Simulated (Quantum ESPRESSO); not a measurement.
**Run report: BN, single-point calculation**

BN (4 atoms in the cell), computed with Kohn-Sham DFT of a periodic cell, PBE, SG15 PBE 1.2, no spin polarisation (Quantum ESPRESSO 7.5).

The structure derives from a Materials Project entry.

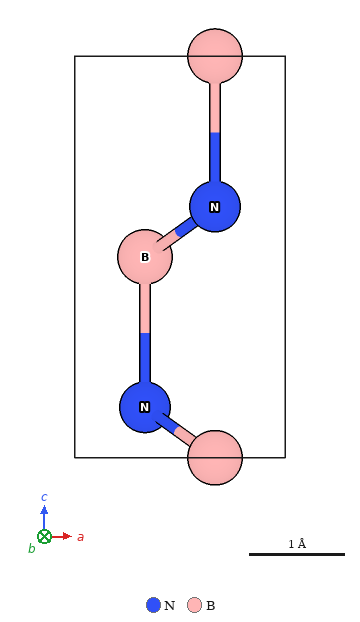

The structure (ball-and-stick view of the cell of the calculation, along the b axis). An atom can appear more than once, as a periodic image.

Input file:
```
&CONTROL
  calculation = 'scf'
  prefix = 'pwscf'
  outdir = './tmp'
  pseudo_dir = './pseudo'
  tprnfor = .true.
  tstress = .true.
  disk_io = 'nowf'
/
&SYSTEM
  ibrav = 0
  nat = 4
  ntyp = 2
  ecutwfc = 88
  nbnd = 14
  occupations = 'smearing'
  smearing = 'fd'
  degauss = 0.00367493
/
&ELECTRONS
  conv_thr = 8d-10
  electron_maxstep = 120
  mixing_beta = 0.5
/
ATOMIC_SPECIES
N     14.0070 N_ONCV_PBE-1.2.upf
B     10.8100 B_ONCV_PBE-1.2.upf
CELL_PARAMETERS angstrom
   2.5539396017    0.0000000000    0.0000000000
  -1.2769698009    2.2117765748    0.0000000000
   0.0000000000    0.0000000000    4.2268550000
ATOMIC_POSITIONS crystal
N      0.3333333333    0.6666666667    0.1252760000
N      0.6666666667    0.3333333333    0.6252760000
B      0.3333333333    0.6666666667    0.4997240000
B      0.6666666667    0.3333333333    0.9997240000
K_POINTS automatic
6 6 3 0 0 0
```

Run as:
```bash
OMP_NUM_THREADS=1 mpirun -n 2 pw.x -nk 2 -in pw.in > pw.out
```

Log:
```
This program is part of the open-source Quantum ESPRESSO suite
     for quantum simulation of materials; please cite
         "P. Giannozzi et al., J. Phys.:Condens. Matter 21 395502 (2009);
         "P. Giannozzi et al., J. Phys.:Condens. Matter 29 465901 (2017);
         "P. Giannozzi et al., J. Chem. Phys. 152 154105 (2020);
          URL
     in publications or presentations arising from this work. More details at

     Message from routine setup:
     using ibrav=0 with symmetry is DISCOURAGED, use correct ibrav instead

     K-points division:     npool     =       2
     Subspace diagonalization in iterative solution of the eigenvalue problem:
     a serial algorithm will be used

     G-vector sticks info
     --------------------
     sticks:   dense  smooth     PW     G-vecs:    dense   smooth      PW
     Sum         559     559    163                17957    17957    2949

     Using Slab Decomposition

     bravais-lattice index     =            0
     lattice parameter (alat)  =       4.8262  a.u.
     unit-cell volume          =     161.1261 (a.u.)^3
     number of atoms/cell      =            4
     number of atomic types    =            2
     number of electrons       =        16.00
     number of Kohn-Sham states=           14
     kinetic-energy cutoff     =      88.0000  Ry
     charge density cutoff     =     352.0000  Ry
     scf convergence threshold =      8.0E-10
     mixing beta               =       0.5000
     number of iterations used =            8  plain     mixing
     Exchange-correlation= PBE
                           (   1   4   3   4   0   0   0)

     celldm(1)=   4.826246  celldm(2)=   0.000000  celldm(3)=   0.000000
     celldm(4)=   0.000000  celldm(5)=   0.000000  celldm(6)=   0.000000

     crystal axes: (cart. coord. in units of alat)
               a(1) = (   1.000000   0.000000   0.000000 )
               a(2) = (  -0.500000   0.866025   0.000000 )
               a(3) = (   0.000000   0.000000   1.655033 )

     reciprocal axes: (cart. coord. in units 2 pi/alat)
               b(1) = (  1.000000  0.577350 -0.000000 )
               b(2) = (  0.000000  1.154701  0.000000 )
               b(3) = (  0.000000 -0.000000  0.604217 )

     PseudoPot. # 1 for N  read from file:
     N_ONCV_PBE-1.2.upf
     Pseudo is Norm-conserving, Zval =  5.0
     Generated using ONCVPSP code by D. R. Hamann
     Using radial grid of  602 points,  4 beta functions with:
                l(1) =   0
                l(2) =   0
                l(3) =   1
                l(4) =   1

     PseudoPot. # 2 for B  read from file:
     B_ONCV_PBE-1.2.upf
     Pseudo is Norm-conserving, Zval =  3.0
     Generated using ONCVPSP code by D. R. Hamann
     Using radial grid of  602 points,  4 beta functions with:
                l(1) =   0
                l(2) =   0
                l(3) =   1
                l(4) =   1

     atomic species   valence    mass     pseudopotential
     N                 5.00    14.00700     N ( 1.00)
     B                 3.00    10.81000     B ( 1.00)

     12 Sym. Ops. (no inversion) found ( 6 have fractional translation)

   Cartesian axes

     site n.     atom                  positions (alat units)
         1        N      tau(   1) = (  -0.0000000   0.5773503   0.2073359  )
         2        N      tau(   2) = (   0.5000000   0.2886751   1.0348526  )
         3        B      tau(   3) = (  -0.0000000   0.5773503   0.8270598  )
         4        B      tau(   4) = (   0.5000000   0.2886751   1.6545765  )

     number of k points=    14  Fermi-Dirac smearing, width (Ry)=  0.0037
                       cart. coord. in units 2pi/alat
        k(    1) = (   0.0000000   0.0000000   0.0000000), wk =   0.0185185
        k(    2) = (   0.0000000   0.0000000   0.2014058), wk =   0.0370370
        k(    3) = (   0.0000000   0.1924501   0.0000000), wk =   0.1111111
        k(    4) = (   0.0000000   0.1924501   0.2014058), wk =   0.2222222
        k(    5) = (   0.0000000   0.3849002   0.0000000), wk =   0.1111111
        k(    6) = (   0.0000000   0.3849002   0.2014058), wk =   0.2222222
        k(    7) = (   0.0000000  -0.5773503   0.0000000), wk =   0.0555556
        k(    8) = (   0.0000000  -0.5773503   0.2014058), wk =   0.1111111
        k(    9) = (   0.1666667   0.2886751   0.0000000), wk =   0.1111111
        k(   10) = (   0.1666667   0.2886751   0.2014058), wk =   0.2222222
        k(   11) = (   0.1666667   0.4811252   0.0000000), wk =   0.2222222
        k(   12) = (   0.1666667   0.4811252   0.2014058), wk =   0.4444444
        k(   13) = (   0.3333333   0.5773503   0.0000000), wk =   0.0370370
        k(   14) = (   0.3333333   0.5773503   0.2014058), wk =   0.0740741

     Dense  grid:    17957 G-vectors     FFT dimensions: (  30,  30,  48)

     Initial potential from superposition of free atoms

     starting charge      15.9606, renormalised to      16.0000
     Starting wfcs are random

     Self-consistent Calculation

     iteration #  1     ecut=    88.00 Ry     beta= 0.50
     Davidson diagonalization with overlap
     ethr =  1.00E-02,  avg # of iterations =  9.4

     total energy              =     -51.43280919 Ry
     estimated scf accuracy    <       0.37274430 Ry

     iteration #  2     ecut=    88.00 Ry     beta= 0.50
     Davidson diagonalization with overlap
     ethr =  2.33E-03,  avg # of iterations =  2.0

     total energy              =     -51.49179285 Ry
     estimated scf accuracy    <       0.02762154 Ry

     iteration #  3     ecut=    88.00 Ry     beta= 0.50
     Davidson diagonalization with overlap
     ethr =  1.73E-04,  avg # of iterations =  4.1

     total energy              =     -51.49321269 Ry
     estimated scf accuracy    <       0.00514405 Ry

     iteration #  4     ecut=    88.00 Ry     beta= 0.50
     Davidson diagonalization with overlap
     ethr =  3.22E-05,  avg # of iterations =  3.9

     total energy              =     -51.49354455 Ry
     estimated scf accuracy    <       0.00010335 Ry

     iteration #  5     ecut=    88.00 Ry     beta= 0.50
     Davidson diagonalization with overlap
     ethr =  6.46E-07,  avg # of iterations =  4.6

     total energy              =     -51.49356558 Ry
     estimated scf accuracy    <       0.00008072 Ry

     iteration #  6     ecut=    88.00 Ry     beta= 0.50
     Davidson diagonalization with overlap
     ethr =  5.05E-07,  avg # of iterations =  1.7

     total energy              =     -51.49358109 Ry
     estimated scf accuracy    <       0.00000024 Ry

     iteration #  7     ecut=    88.00 Ry     beta= 0.50
     Davidson diagonalization with overlap
     ethr =  1.51E-09,  avg # of iterations =  3.6

     total energy              =     -51.49358151 Ry
     estimated scf accuracy    <          3.5E-09 Ry

     iteration #  8     ecut=    88.00 Ry     beta= 0.50
     Davidson diagonalization with overlap
     ethr =  2.19E-11,  avg # of iterations =  3.6

     total energy              =     -51.49358150 Ry
     estimated scf accuracy    <       0.00000002 Ry

     iteration #  9     ecut=    88.00 Ry     beta= 0.50
     Davidson diagonalization with overlap
     ethr =  2.19E-11,  avg # of iterations =  2.5

     End of self-consistent calculation

          k = 0.0000 0.0000 0.0000 (  2237 PWs)   bands (ev):

    -9.1168  -5.0141   0.3121   9.0187   9.0187  10.8539  11.1281  11.1281
    19.4519  19.4519  19.6504  20.6031  21.7827  22.9405

          k = 0.0000 0.0000 0.2014 (  2226 PWs)   bands (ev):

    -8.4647  -6.6500   3.0946   7.9031   9.4676   9.4676  10.5062  10.5062
    20.2064  20.2064  20.4495  20.5876  21.8927  21.8927

          k = 0.0000 0.1925 0.0000 (  2217 PWs)   bands (ev):

    -8.5226  -4.5708   0.9004   6.6886   8.0827   9.1535  10.2606  10.5384
    18.8177  20.2898  20.4592  21.9319  22.8361  23.9655

          k = 0.0000 0.1925 0.2014 (  2256 PWs)   bands (ev):

    -7.8838  -6.1200   3.4605   7.1944   7.5457   8.5872   8.9138   9.7877
    19.1056  20.4520  21.4562  21.7419  22.5067  23.4051

          k = 0.0000 0.3849 0.0000 (  2244 PWs)   bands (ev):

    -6.8423  -3.6244   2.5290   2.9974   5.6453   6.7253   8.5120   9.4817
    18.1191  19.9839  21.5505  22.4929  23.0347  26.3045

          k = 0.0000 0.3849 0.2014 (  2252 PWs)   bands (ev):

    -6.2669  -4.7589   2.6620   4.1396   5.5385   7.2779   8.3713   8.6183
    17.9013  18.9981  21.5395  23.1199  23.2560  25.5589

          k = 0.0000-0.5774 0.0000 (  2240 PWs)   bands (ev):

    -5.0664  -3.7953   1.7207   3.3893   4.2750   6.1829   6.7639   9.0221
    17.8876  19.1174  21.6997  22.5674  23.9022  25.4628

          k = 0.0000-0.5774 0.2014 (  2250 PWs)   bands (ev):

    -4.6937  -4.0079   1.0095   1.9025   6.3912   6.7488   7.8876   8.1277
    17.6764  18.0322  21.6861  21.9245  23.5370  25.8577

          k = 0.1667 0.2887 0.0000 (  2239 PWs)   bands (ev):

    -7.3788  -3.8380   2.0268   4.5781   5.5084   7.5126   8.9608   9.1768
    19.4975  20.0445  21.3583  22.6122  23.9459  24.3797

          k = 0.1667 0.2887 0.2014 (  2241 PWs)   bands (ev):

    -6.7761  -5.1548   3.5862   5.3408   5.7479   6.7671   8.0600   8.6820
    19.4270  20.3376  21.5581  22.1346  23.6434  24.2675

          k = 0.1667 0.4811 0.0000 (  2251 PWs)   bands (ev):

    -5.4012  -3.3825   2.2748   3.7832   4.1155   5.1825   7.2197   7.7114
    17.8368  20.5689  22.5985  23.8114  24.5633  25.8193

          k = 0.1667 0.4811 0.2014 (  2245 PWs)   bands (ev):

    -4.9455  -3.9204   1.8179   2.8092   4.9817   6.2608   6.8213   8.2636
    18.7639  20.0698  21.6224  22.7035  23.5146  25.5502

          k = 0.3333 0.5774 0.0000 (  2265 PWs)   bands (ev):

    -3.8715  -3.8715   1.9948   3.9734   3.9734   5.7427   5.7543   5.7543
    16.3955  24.4688  24.4688  24.9958  25.3724  25.3729

          k = 0.3333 0.5774 0.2014 (  2250 PWs)   bands (ev):

    -3.7632  -3.7632   2.6459   2.6459   2.6821   4.4554   7.6148   7.6148
    18.9650  21.1728  21.1728  23.4573  25.3961  25.3961

     the Fermi energy is    13.1465 ev

!    total energy              =     -51.49358151 Ry
     estimated scf accuracy    <          1.1E-10 Ry
     smearing contrib. (-TS)   =       0.00000000 Ry
     internal energy E=F+TS    =     -51.49358151 Ry

     The total energy is F=E-TS. E is the sum of the following terms:
     one-electron contribution =       8.52976102 Ry
     hartree contribution      =       7.29617309 Ry
     xc contribution           =     -14.89062147 Ry
     ewald contribution        =     -52.42889415 Ry

     convergence has been achieved in   9 iterations

     Forces acting on atoms (cartesian axes, Ry/au):

     atom    1 type  1   force =     0.00000000    0.00000000   -0.00079490
     atom    2 type  1   force =     0.00000000    0.00000000   -0.00079490
     atom    3 type  2   force =     0.00000000    0.00000000    0.00079490
     atom    4 type  2   force =    -0.00000000    0.00000000    0.00079490

     Total force =     0.001590     Total SCF correction =     0.000002

     Computing stress (Cartesian axis) and pressure

          total   stress  (Ry/bohr**3)                   (kbar)     P=      -11.37
  -0.00006119  -0.00000000   0.00000000           -9.00       -0.00        0.00
  -0.00000000  -0.00006119   0.00000000           -0.00       -9.00        0.00
  -0.00000000  -0.00000000  -0.00010942           -0.00       -0.00      -16.10

=------------------------------------------------------------------------------=
   JOB DONE.
=------------------------------------------------------------------------------=
```

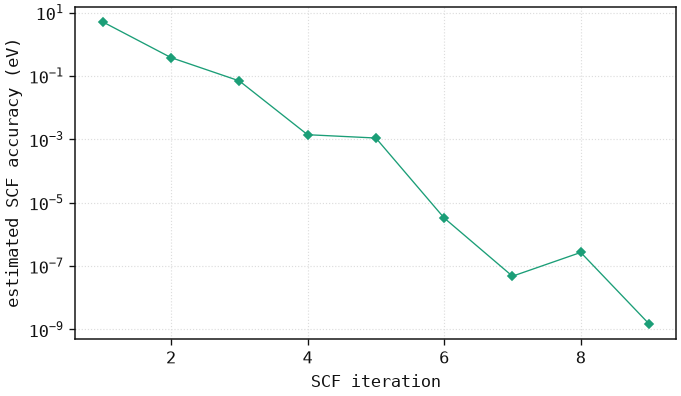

Convergence of the self-consistent field: estimated SCF accuracy against the iteration. The field takes 9 iterations in all.

Key numbers:

```csv
quantity,value
outcome,converged
space group (tolerance 0.01 Å),P6₃mc (186)
electrons treated,16
free energy,−700.6059 eV
Fermi energy,13.146 eV
gap on the k-point mesh,5.27 eV
pressure,−1.14 GPa
largest force (length of the vector),0.020 eV/Å
hardware,"2 threads of Arm Neoverse V1, 24 GiB of memory available, shared host"
wall time,4.1 s (CPU time 8.1 s)
peak memory,0.12 GiB
```

Points of doubt noted for this run: coarse mesh.
